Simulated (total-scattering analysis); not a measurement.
# Liquid Pt: a peak for each shell of neighbours

600 atoms of liquid Pt at 2200 K were simulated by classical molecular dynamics, EAM universal-3 functions (Foiles, Baskes and Daw, Phys. Rev. B 33, 7983 (1986)). The density is 19.84 g/cm³, the mean pressure 3.0 GPa. All curves are averages over 8.0 ps. How it was made: 600 atoms placed at random at 19.1 g/cm³, melted at 2760 K for 8 ps, cooled at 100 K/ps.

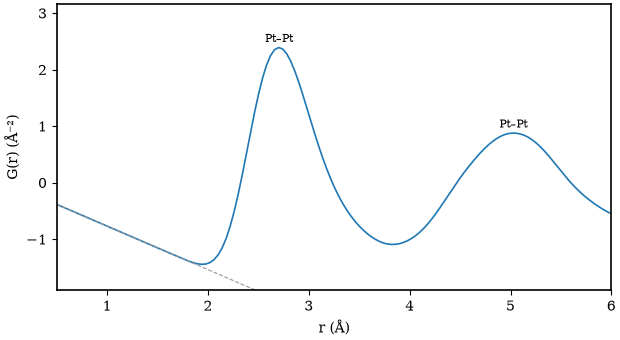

The first peak marks the nearest neighbours, whose g(r) is highest at 2.63 Å; up to the first minimum of g(r), at 3.78 Å, there are 13.3 of them. g(r) is still 0.6 there, so the count depends on where the shell is taken to end. Further peaks are lower, because the order fades with distance. The dashed line is −4πρ₀r, with 0.0612 atoms per Å³; G(r) runs along it at small r, where there are no pairs. The curve includes the broadening of a measurement up to Q = 18 Å⁻¹ with a Lorch window.

The run (LAMMPS, dynamics of 14355 steps in all, Pt, 600 atoms) took 9.3 s on 1 thread of Arm Neoverse V1, shared host.
